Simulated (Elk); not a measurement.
**KF (Carobbiite): convergence and level of theory in optics**

Aim: to see which settings the spectrum of KF (Carobbiite) depends on, and what each costs.

Program: Elk 11.2.3 (patched build). Level of theory: DFT, PBE, all-electron APW+lo, Dirac cores, scalar-relativistic bands, independent-particle optical response without local fields. Results are calculated unless marked as measured.

### 1. The starting structure

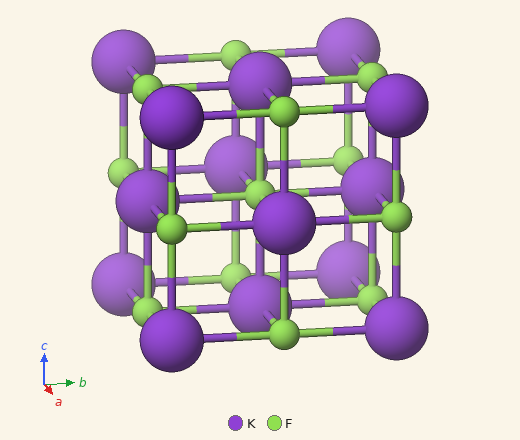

The starting structure, seen slightly off an axis (potassium purple, fluorine green). This picture shows the conventional cell, with its axes. Some periodic images of atoms are drawn too.

### 2. Ground state

The self-consistent density comes first; it also tells whether there is a gap, which decides the occupations and the need for a Drude term.

This step: DFT, PBE, all-electron APW+lo, Dirac cores, scalar-relativistic bands, ground state (Elk 11.2.3 (patched build)).

elk.in

```
tasks
  0
  120

xctype
  20

nempty
  10

lorbcnd
  .true.

rgkmax
  7.0

swidth
  0.0018375

maxscl
  100

epsengy
  1e-05

sppath
  './'

avec
  0.0000000000 5.0490647461 5.0490647461
  5.0490647461 0.0000000000 5.0490647461
  5.0490647461 5.0490647461 0.0000000000

atoms
  2
  'K.in'
  1
  0.0000000000 0.0000000000 0.0000000000   0.000 0.000 0.000
  'F.in'
  1
  0.5000000000 0.5000000000 0.5000000000   0.000 0.000 0.000

ngridk
  8 8 8

vkloff
  0.5000 0.5000 0.5000
```

The run is started by

```sh
> OMP_NUM_THREADS=2 elk
```

Numbers of over 12 decimals in the logs are rounded to 6 here.

Output:

```text
┌─────────────────────────┐
│ Elk code version 11.2.3 │
└─────────────────────────┘

All units are atomic (Hartree, Bohr, etc.)

┌─────────────────────────────────────────────────┐
│ Ground-state run starting from atomic densities │
└─────────────────────────────────────────────────┘

Lattice vectors :
   0.000000000       5.049064746       5.049064746
   5.049064746       0.000000000       5.049064746
   5.049064746       5.049064746       0.000000000

Reciprocal lattice vectors :
 -0.6222127882      0.6222127882      0.6222127882
[...]
Charges :
 core                        :    12.00000000
 valence                     :    16.00000000
 interstitial                :    1.376539741
 muffin-tins (core leakage)
  species : 1 (K)
   atom 1                    :    17.62315429     ( -0.1015133311E-06)
  species : 2 (F)
   atom 1                    :    9.000305969     ( -0.2954229572E-06)
 total in muffin-tins        :    26.62346026
 total calculated charge     :    28.00001603
 total charge                :    28.00000000
 error                       :   0.1602962724E-04

┌──────────────────────────────┐
│ Self-consistent loop stopped │
└──────────────────────────────┘

Wrote STATE.OUT
[key lines of the parts left out:]
total energy                :     -702.13304204095
```

Wall time 12 s (2 threads of Arm Neoverse V2, shared host); peak memory 0.06 GiB; 21 s of CPU time.

Numbers from this step:

| Quantity | Value |
| --- | --- |
| total energy | -702.1 Ha |
| Fermi energy | -0.3425 eV |
| DOS at the Fermi level | 2.00e-9 states/eV/cell |
| gap on the k-mesh | 6.337 eV |
| direct gap on the mesh | 6.337 eV |

There is a gap, 6.34 eV on this mesh (points off the mesh can give less), so no carriers' term is needed.

### 3. Independent particles

With the density converged, the vertical transitions are summed over the zone.

This step: DFT, PBE, all-electron APW+lo, Dirac cores, scalar-relativistic bands, independent-particle optical response without local fields (Elk 11.2.3 (patched build)).

Changes to elk.in since step 2:

```diff
@@ -1,4 +1,6 @@
 tasks
-  0
-  120
+  121
+
+optcomp
+  1 1
 
@@ -17,9 +19,7 @@
 swidth
-  0.0018375
+  0.0110248
 
-maxscl
-  100
-
-epsengy
-  1e-05
+wplot
+  400 100 0
+  0.0 1.10248
```

The run is started by

```sh
> OMP_NUM_THREADS=2 elk
```

Output:

```text
┌─────────────────────────────────┐
│ Elk code version 11.2.3 started │
└─────────────────────────────────┘

Info(readinput): the functional depends on the density's gradient
 muffin-tin radial points multiplied by    2.00000
 (not where nrmtscf is given)

┌────────────────────┐
│ Current task : 121 │
└────────────────────┘

Info(dielectric):
 dielectric tensor written to EPSILON_ij.OUT
 optical conductivity written to SIGMA_ij.OUT
 for components
  i = 1, j = 1

┌──────────────────┐
│ Elk code stopped │
└──────────────────┘
```

The job ended after 0.79 s (2 threads; peak memory 0.04 GiB).

This step gave:

- electronic dielectric constant ε∞, mean over x, y and z (by symmetry where fewer were run): 1.981

The Im ε, E ∥ x has structure finer than the step of the table below, so its rows give means over 2 eV, whole bins alone (the curve runs from 0 to 29.9 eV). Peaks (eV: height): 10.3: 1.41, 12.1: 1.03, 18.9: 2.01, 21.5: 2.20, 23.4: 1.86.

Sum at mesh points, not converged in k; values under the direct gap are tails of Lorentzian lines. Table of Im ε, E ∥ x by photon energy; means over each step:

```
photon energy (eV)  Im ε, E ∥ x
                 2      0.00808
                 4       0.0230
                 6        0.158
                 8        0.646
                10         1.23
                12        0.852
                14        0.807
                16        0.714
                18         1.16
                20         1.41
                22         1.76
                24         1.62
                26        0.854
                28        0.422
```

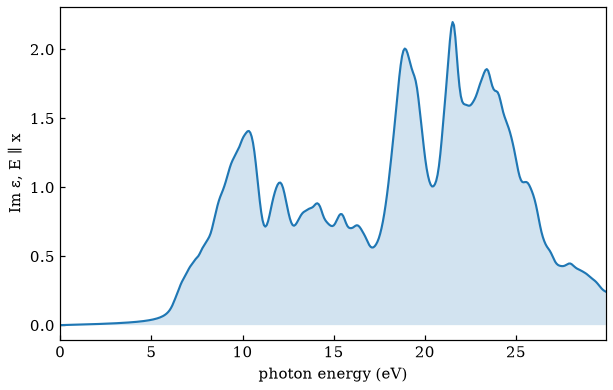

Im ε, E ∥ x against photon energy.

### 4. RPA with local fields

The induced potential is part of this response.

This step: DFT, PBE, all-electron APW+lo, Dirac cores, scalar-relativistic bands, RPA, optical limit (Elk 11.2.3 (patched build)).

Changes to elk.in since step 3:

```diff
@@ -1,3 +1,9 @@
 tasks
-  121
+  320
+
+fxctype
+  1
+
+gmaxrf
+  3
```

The run is started by

```sh
> OMP_NUM_THREADS=2 elk
```

Output:

```text
┌─────────────────────────────────┐
│ Elk code version 11.2.3 started │
└─────────────────────────────────┘

Info(readinput): the functional depends on the density's gradient
 muffin-tin radial points multiplied by    2.00000
 (not where nrmtscf is given)

┌────────────────────┐
│ Current task : 320 │
└────────────────────┘

Info(tddftlr):
 Dielectric tensor written to EPSILON_TDDFT_ij.OUT
 Inverse written to EPSINV_TDDFT_ij.OUT
 Macroscopic part written to EPSM_TDDFT_ij.OUT
 for components
  i = 1, j = 1

 Faraday angle parameters Δδ and Δβ written to FARADAY.OUT
 MOKE Kerr angle written to KERR_TDDFT.OUT
 Magnetic linear dichroism (MLD) spectrum written to MLD.OUT

 Note that the q-vector is zero and therefore the head of the
 tensor is a 3 × 3 matrix and the wings are 3 × ngrf matrices

┌──────────────────┐
│ Elk code stopped │
└──────────────────┘
```

Run time: 4.6 min. Hardware: 2 threads; peak memory 0.35 GiB.

Numbers from this step:

```
electronic dielectric constant ε∞, mean over x, y and z (by symmetry where fewer were run) : 1.834
```

The runs together. Im ε against photon energy; read off at these points:

```
photon energy (eV)  base run  RPA with local fields
               0.0         0                      -
               2.0   0.00787                0.00674
               4.0    0.0217                 0.0187
               6.0     0.108                 0.0941
               8.0     0.601                  0.518
              10.0      1.35                   1.19
              10.4      1.40                   1.29
              12.0      1.03                  0.968
              14.0     0.876                  0.789
              16.0     0.705                  0.693
              18.0      1.02                  0.577
              18.9      2.01                  0.998
              20.0      1.23                  0.779
              21.5      2.18                  0.510
              22.0      1.65                  0.588
              23.4      1.86                  0.598
              24.0      1.69                  0.682
              26.0     0.921                   1.33
              26.6     0.595                   1.64
              28.0     0.445                  0.824
```

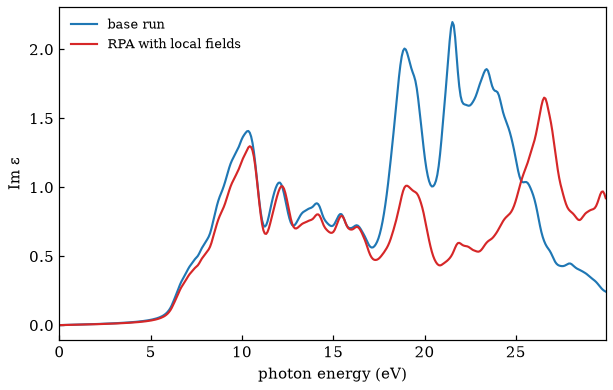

Im ε, plotted against photon energy.

ε∞ goes from 1.98 to 1.83, at 23 times the base run's time with the bands' step included (this step alone took 4.6 min, against 0.79 s).

### 5. ALDA kernel

The adiabatic LDA kernel adds short-range exchange and correlation to the response; in crystals it binds no excitons.

This step: DFT, PBE, all-electron APW+lo, Dirac cores, scalar-relativistic bands, linear-response TDDFT with the ALDA kernel, optical limit (Elk 11.2.3 (patched build)).

Changes to elk.in since step 4:

```diff
@@ -4,3 +4,3 @@
 fxctype
-  1
+  3
```

The run is started by

```sh
> OMP_NUM_THREADS=2 elk
```

Output:

```text
┌─────────────────────────────────┐
│ Elk code version 11.2.3 started │
└─────────────────────────────────┘

Info(readinput): the functional depends on the density's gradient
 muffin-tin radial points multiplied by    2.00000
 (not where nrmtscf is given)

┌────────────────────┐
│ Current task : 320 │
└────────────────────┘

Info(tddftlr):
 Dielectric tensor written to EPSILON_TDDFT_ij.OUT
 Inverse written to EPSINV_TDDFT_ij.OUT
 Macroscopic part written to EPSM_TDDFT_ij.OUT
 for components
  i = 1, j = 1

 Faraday angle parameters Δδ and Δβ written to FARADAY.OUT
 MOKE Kerr angle written to KERR_TDDFT.OUT
 Magnetic linear dichroism (MLD) spectrum written to MLD.OUT

 Note that the q-vector is zero and therefore the head of the
 tensor is a 3 × 3 matrix and the wings are 3 × ngrf matrices

┌──────────────────┐
│ Elk code stopped │
└──────────────────┘
```

Elapsed: 4.5 min, on 2 threads; peak memory 0.35 GiB; 8.7 min of CPU time.

Numbers from this step:

```
electronic dielectric constant ε∞, mean over x, y and z (by symmetry where fewer were run) : 1.907
```

The Im ε has structure finer than the step of the table below, so its rows give means over 2 eV, whole bins alone (the curve runs from 0.075 to 29.9 eV). Peaks (eV: height): RPA with local fields 10.4: 1.30, 12.2: 1.01, 19.1: 1.01, 26.6: 1.65; ALDA kernel 10.2: 1.41, 11.9: 0.920, 19.0: 1.10, 26.4: 1.72.

The runs together. The Im ε by photon energy; means over each step:

```
photon energy (eV)  RPA with local fields  ALDA kernel
                 2                0.00692      0.00833
                 4                 0.0198       0.0246
                 6                  0.137        0.189
                 8                  0.553        0.756
                10                   1.11         1.25
                12                  0.820        0.766
                14                  0.738        0.738
                16                  0.695        0.704
                18                  0.651        0.740
                20                  0.738        0.761
                22                  0.539        0.631
                24                  0.695        0.903
                26                   1.32         1.46
                28                  0.914        0.835
```

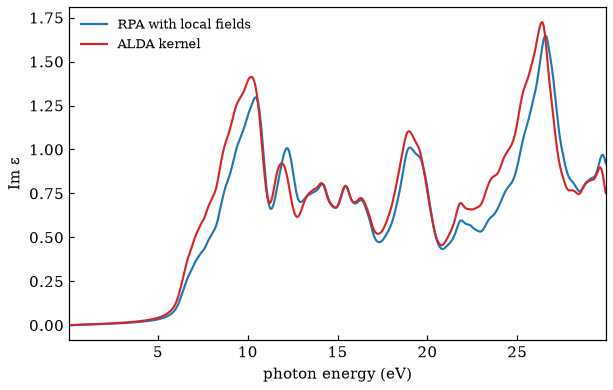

Im ε against photon energy.

Against “RPA with local fields”: ε∞ goes from 1.83 to 1.91, at about the same cost with the bands' step included (this step alone took 4.5 min, against 4.6 min).

### 6. RPA-bootstrap kernel with scissors of 0.5 eV

The RPA-bootstrap kernel takes its long-range strength once from the RPA dielectric constant, with no iteration.

This step: DFT, PBE, all-electron APW+lo, Dirac cores, scalar-relativistic bands, linear-response TDDFT with the rbo kernel, optical limit (Elk 11.2.3 (patched build)).

Changes to elk.in since step 5:

```diff
@@ -4,3 +4,3 @@
 fxctype
-  3
+  212
 
@@ -31,2 +31,5 @@
 
+scissor
+  0.018375
+
 sppath
```

The run is started by

```sh
> OMP_NUM_THREADS=2 elk
```

Output:

```text
┌─────────────────────────────────┐
│ Elk code version 11.2.3 started │
└─────────────────────────────────┘

Info(readinput): the functional depends on the density's gradient
 muffin-tin radial points multiplied by    2.00000
 (not where nrmtscf is given)

┌────────────────────┐
│ Current task : 320 │
└────────────────────┘

Error(genvfxc): fxctype not defined : 212 0 0
```

Run time: 4.4 min. Hardware: 2 threads; peak memory 0.19 GiB.

The run ended with an error.

The program's message: “Error(genvfxc): fxctype not defined : 212 0 0”

### 7. Ground state for the next step

The same ground state, with the settings of the next step.

This step: DFT, PBE, all-electron APW+lo, Dirac cores, scalar-relativistic bands, ground state (Elk 11.2.3 (patched build)).

Changes to elk.in since step 6:

```diff
@@ -1,12 +1,4 @@
 tasks
-  320
-
-fxctype
-  212
-
-gmaxrf
-  3
-
-optcomp
-  1 1
+  1
+  120
 
@@ -25,10 +17,9 @@
 swidth
-  0.0110248
+  0.0018375
 
-wplot
-  400 100 0
-  0.0 1.10248
+maxscl
+  100
 
-scissor
-  0.018375
+epsengy
+  1e-05
 
@@ -52,3 +43,3 @@
 ngridk
-  8 8 8
+  5 5 5
```

The run is started by

```sh
> OMP_NUM_THREADS=2 elk
```

Output:

```text
52454
 nuclear-nuclear             :     -118.79416286457
 electron-nuclear            :     -1447.2480040567
 Hartree                     :      201.65916984714
 Madelung                    :     -840.76879445141
 xc potential                :     -56.762023204805
 exchange                    :     -42.854278618956
 correlation                 :     -1.067574
 electron entropic           :    -0.45407172901254E-11
 total energy                :     -702.13286975919

Density of states at Fermi energy :   0.5442815594E-07
[...]
Charges :
 core                        :    12.00000000
 valence                     :    16.00000000
 interstitial                :    1.376564609
 muffin-tins (core leakage)
  species : 1 (K)
   atom 1                    :    17.62313459     ( -0.1015138640E-06)
  species : 2 (F)
   atom 1                    :    9.000300796     ( -0.2954230807E-06)
 total in muffin-tins        :    26.62343539
 total calculated charge     :    28.00001414
 total charge                :    28.00000000
 error                       :   0.1414388122E-04

┌──────────────────────────────┐
│ Self-consistent loop stopped │
└──────────────────────────────┘

Wrote STATE.OUT
[key lines of the parts left out:]
total energy                :     -702.13303497688
```

Elapsed: 3.6 s, on 2 threads; peak memory 0.05 GiB; 5.9 s of CPU time.

This step gave:

* Fermi energy: -0.3458 eV
* gap on the k-mesh: 6.527 eV
* direct gap on the mesh: 6.527 eV

### 8. Coarser mesh, 5×5×5

A change of the response mesh tests the sum over the zone.

This step: DFT, PBE, all-electron APW+lo, Dirac cores, scalar-relativistic bands, independent-particle optical response without local fields (Elk 11.2.3 (patched build)).

Changes to elk.in since step 7:

```diff
@@ -1,4 +1,6 @@
 tasks
-  1
-  120
+  121
+
+optcomp
+  1 1
 
@@ -17,9 +19,7 @@
 swidth
-  0.0018375
+  0.0110248
 
-maxscl
-  100
-
-epsengy
-  1e-05
+wplot
+  400 100 0
+  0.0 1.10248
```

The run is started by

```sh
> OMP_NUM_THREADS=2 elk
```

Output:

```text
┌─────────────────────────────────┐
│ Elk code version 11.2.3 started │
└─────────────────────────────────┘

Info(readinput): the functional depends on the density's gradient
 muffin-tin radial points multiplied by    2.00000
 (not where nrmtscf is given)

┌────────────────────┐
│ Current task : 121 │
└────────────────────┘

Info(dielectric):
 dielectric tensor written to EPSILON_ij.OUT
 optical conductivity written to SIGMA_ij.OUT
 for components
  i = 1, j = 1

┌──────────────────┐
│ Elk code stopped │
└──────────────────┘
```

Elapsed: 0.35 s, on 2 threads; peak memory 0.04 GiB; 0.74 s of CPU time.

Read-outs, printed or worked out from the files:

```
electronic dielectric constant ε∞, mean over x, y and z (by symmetry where fewer were run) : 1.981
```

The sum runs over mesh points 0.41 Å⁻¹ apart with no interpolation, so peaks are partly noise of the mesh and static values carry its error.

The Im ε has structure finer than the step of the table below, so its rows give means over 1 eV, whole bins alone (the curve runs from 0 to 29.9 eV). Peaks (eV: height): base run 10.3: 1.41, 12.1: 1.03, 18.9: 2.01, 21.5: 2.20, 23.4: 1.86; coarser mesh, 5×5×5 10.3: 1.42, 11.9: 1.03, 18.8: 2.01, 21.6: 2.13, 23.6: 1.86.

The runs together. Im ε against photon energy; means over each step:

```
photon energy (eV)  base run  coarser mesh, 5×5×5
                 1   0.00370              0.00370
                 2   0.00792              0.00792
                 3    0.0134               0.0134
                 4    0.0220               0.0220
                 5    0.0399               0.0398
                 6     0.127                0.129
                 7     0.388                0.393
                 8     0.612                0.611
                 9      1.01                 1.01
                10      1.33                 1.33
                11     0.943                0.940
                12     0.951                0.953
                13     0.774                0.778
                14     0.848                0.855
                15     0.755                0.750
                16     0.724                0.718
                17     0.609                0.604
                18      1.07                 1.08
                19      1.89                 1.87
                20      1.29                 1.31
                21      1.51                 1.49
                22      1.78                 1.79
                23      1.73                 1.73
                24      1.66                 1.67
                25      1.22                 1.21
                26     0.885                0.900
                27     0.506                0.493
                28     0.429                0.431
                29     0.355                0.356
```

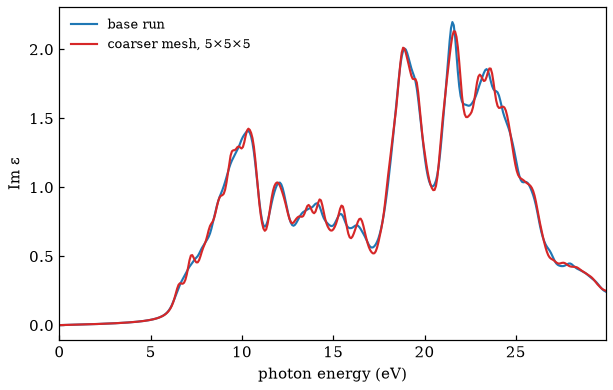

Im ε, plotted against photon energy.

ε∞ stays at 1.98, in 32 % of the base run's time with the bands' step included (this step alone took 0.35 s, against 0.79 s). Some of the saving comes from restarting its ground state from the converged density.

### 9. The ladder

Missteps, static runs and runs along another axis are left out of this table.

Times include the step that made the bands; memory is that of the last step alone.

Times are for 2 threads of Arm Neoverse V2, shared host. Results by setting:

```
no.                    run  electronic dielectric constant ε∞, mean over x, y and z (by symmetry where fewer were run)     time  memory (GiB)
  1  independent particles                                                                                       1.981     12 s          0.04
  2  RPA with local fields                                                                                       1.834  4.8 min          0.35
  3            ALDA kernel                                                                                       1.907  4.7 min          0.35
  4    coarser mesh, 5×5×5                                                                                       1.981      4 s          0.04
```

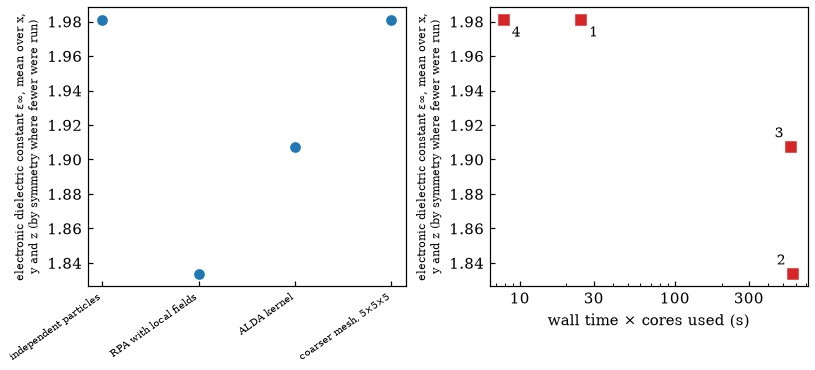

The series as plots; the last panel sets the first result against cost, with the runs numbered as in the table.

### 10. Outcome

```yaml
electronic_dielectric_constant_eps_infinity_mean_over_x_y_and_z_by_symmetry_where_fewer_were_run_independent_particles: 1.98
```

ε∞ moves most in “RPA with local fields” (-7 %) and “ALDA kernel, local fields included” (-4 %). It changes by under 1 % in “coarser mesh, 5×5×5”. On the mesh the gap is 6.34 eV and the least direct gap 6.34 eV. Across the runs of step 9 the electronic dielectric constant ε∞, mean over x, y and z (by symmetry where fewer were run) runs from 1.83 (RPA with local fields) to 1.98 (independent particles), while the wall time spans a factor of 73. In the base spectrum excitons and phonon-assisted transitions are missing, and so are local fields; PBE gaps are as a rule too small, which pulls the onset down and ε∞ up. In the base run the sum runs over mesh points 0.25 Å⁻¹ apart with no interpolation, so peaks are partly noise of the mesh and static values carry its error. The mesh is shifted off Γ, so gaps read from it can miss the band edges. Besides steps told in other documents, this task had 1 step that the program refused or didn't finish; those not told in a step above aren't shown.

[Machine, clock and banner lines and Python warnings are left out of the logs.]

[Logs are printed without paths, hosts, clocks, repeated set-up lines and the standing remarks that a program may print on its own settings, such as how far it seeks lower states.]

[Hosts, paths, dates, database ids (printed as entryN), source tags and the programs' standing remarks are cut or masked in the printed files.]
